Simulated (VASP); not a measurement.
# The band structure of LaPt

LaPt in the orthorhombic space group Cmcm; a = 3.985 Å, b = 11.166 Å and c = 4.546 Å. The plot shows bands taken from a PBEsol calculation by VASP (7 × 7 × 6 k-points). Zero is the Fermi level.

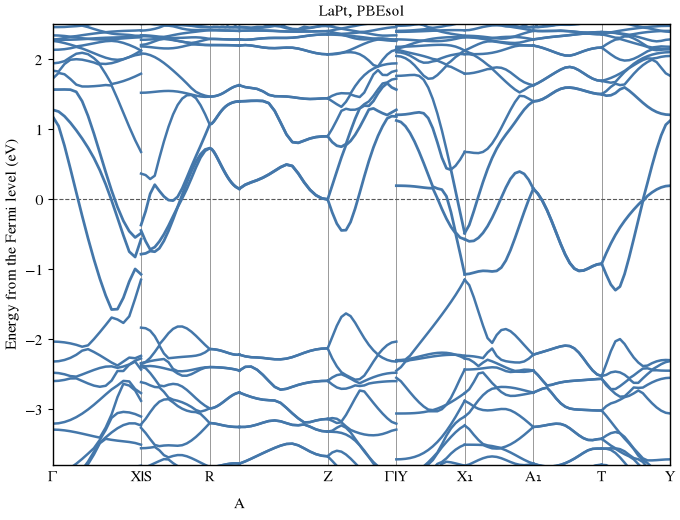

Three bands cross the Fermi level on these lines, so there is no gap. The lowest of them runs from −1.58 eV between X and Γ (about 33 % of the way from X) to 1.19 eV between Γ and Z (about 7 % of the way from Γ). Another, higher up, runs from −1.02 eV between T and A₁ (about 33 % of the way from T) to 1.30 eV between Γ and Z (about 33 % of the way from Γ). Spin–orbit coupling is left out; with Pt in the crystal it would split and shift some of these bands, gaps included. The structure is taken as given: this run doesn't tell whether it is the form that the compound takes at room conditions.

Cost of the run (VASP, SCF and bands, PBEsol, LaPt, 4 atoms, k-mesh 7×7×6, cutoff 400 eV): 6.1 min of wall time on 4 MPI ranks of AMD EPYC 7R43 (Zen 3), shared host.
